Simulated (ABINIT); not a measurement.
# Phonon dispersion of Au

Gold (Au) in the cubic space group Fm3̄m, with a = 4.155 Å. The phonons were computed with PBE in ABINIT by density-functional perturbation theory on 4 × 4 × 4 wavevectors (a plane-wave cutoff of 871 eV and 12 × 12 × 12 k-points), at the computed lattice constants.

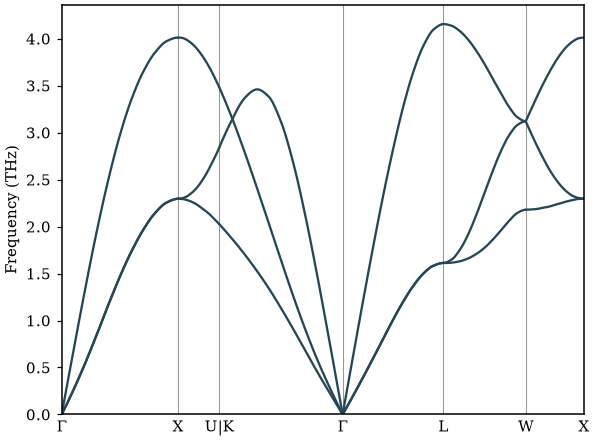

One atom in the primitive cell leaves just the three acoustic branches. The top of the dispersion is 4.16 THz, reached at L. Along Γ–X, for example, the two lowest branches coincide: they are the transverse acoustic pair, which reaches 2.30 THz at X. The slopes of the acoustic branches next to Γ give speeds of sound towards X of 1.1 km/s for the two transverse waves and 2.8 km/s for the longitudinal one.

```
point  frequencies (THz)
    Γ          0.00 (3×)
    X    2.30 (2×), 4.01
 U, K   2.03, 2.84, 3.48
    L    1.61 (2×), 4.16
    W    2.18, 3.12 (2×)
```

Wall times in the study that this comes from, which may hold more runs than are used here (ABINIT, PBE, Au, 1 atom, k-mesh 12×12×12, cutoff 32 Ha), on shared hosts:

| run | q-mesh | hardware | wall time |
| --- | --- | --- | --- |
| single point | – | 4 MPI ranks of Arm Neoverse V1 | 14 s |
| phonons by linear response | 4×4×4 | 4 MPI ranks of Arm Neoverse V1 | 54 min |
| phonon dispersion | 4×4×4 | 1 thread of Arm Neoverse V1 | 0.53 s |

Each time is that of one step. Some steps read the files of earlier runs, which need not all be listed here.
